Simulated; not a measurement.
**TmPd: density, localisation and related maps**

```yaml
crystal:
  lattice:
    - [3.50441, 0.00000, 0.00000]
    - [0.00000, 3.50441, 0.00000]
    - [0.00000, 0.00000, 3.50441]
  atoms:
    - { symbol: Tm, position: [0.50000, 0.50000, 0.50000] }
    - { symbol: Pd, position: [0.00000, 0.00000, 0.00000] }
```

Space group Pm-3m; the SCF solution may not be the lowest one; no Hubbard U on the f states and no spin–orbit coupling; the program warned that a lower state may break the symmetry; spin-polarised.

The calculation used Kohn-Sham DFT of a periodic cell, PBE, built-in PAW.

In a PAW calculation such maps are meaningful between the atoms, not at the nuclei.

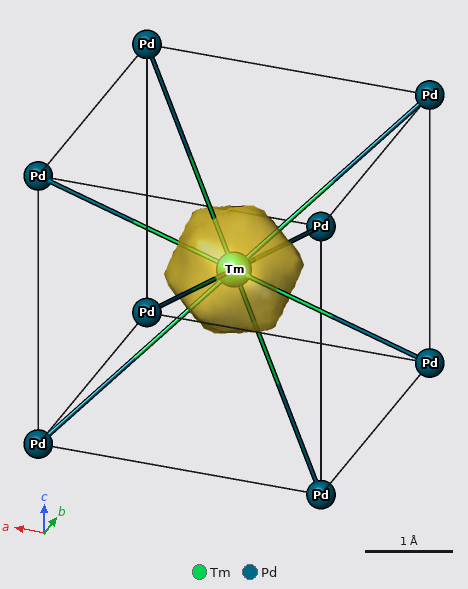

Figure 1. Isosurface of the magnetisation density (up minus down) at +0.1 e/Å³ (yellow), seen at an oblique angle. Sticks mark near contacts.

Which atoms carry the moments, and with what signs?

Answer. The spin density sits on Tm: +1.4 μB in one cell of 2 atoms: parallel moments, as they must be, since the calculation's own cell holds one magnetic site. The cell of the calculation (2 atoms) carries 1.4 μB of net spin moment.

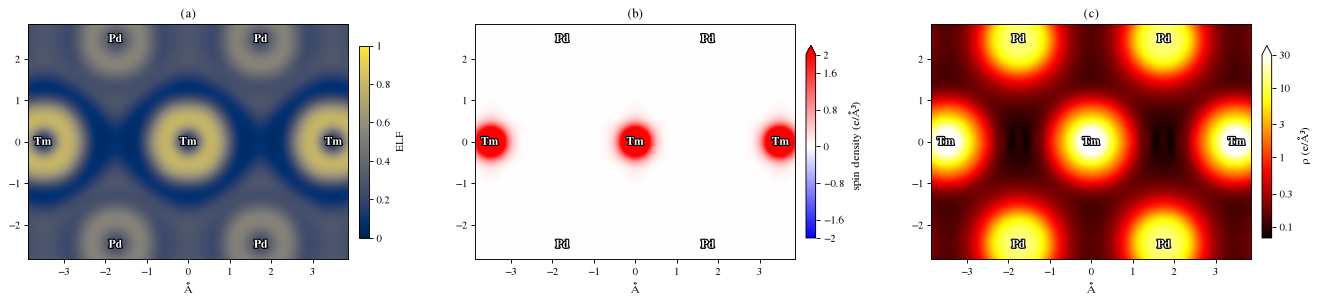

Figure 2. (a) electron localisation function; (b) spin density; (c) valence electron density on the (101) plane of the conventional cell.

Describe what can be read from this map.

Answer. The section cuts through Tm and Pd sites. Tm–Pd (3.03 Å): ρ at the midpoint is about 0.18 e/Å³; the ELF is about 0.15 at the midpoint; no localised pair shows between them. Between the atoms the lowest density in this plane is 0.07 e/Å³. The features right at Tm and Pd lie inside the PAW spheres, where the map follows smoothed inner orbitals and isn't to be read closely.

Time and hardware: the PBE single point behind this (2 atoms in its input) needed 41 s (wall time) on 2 threads of Intel Xeon at 2.7 GHz, with a peak memory of 0.47 GiB. Launch command: `dft run input.yaml --threads 2 --pin off --max-ram 5120MiB --backend cpu --events-out ev --progress --plain --runs-dir out`. The host was shared, and the program was a development build.
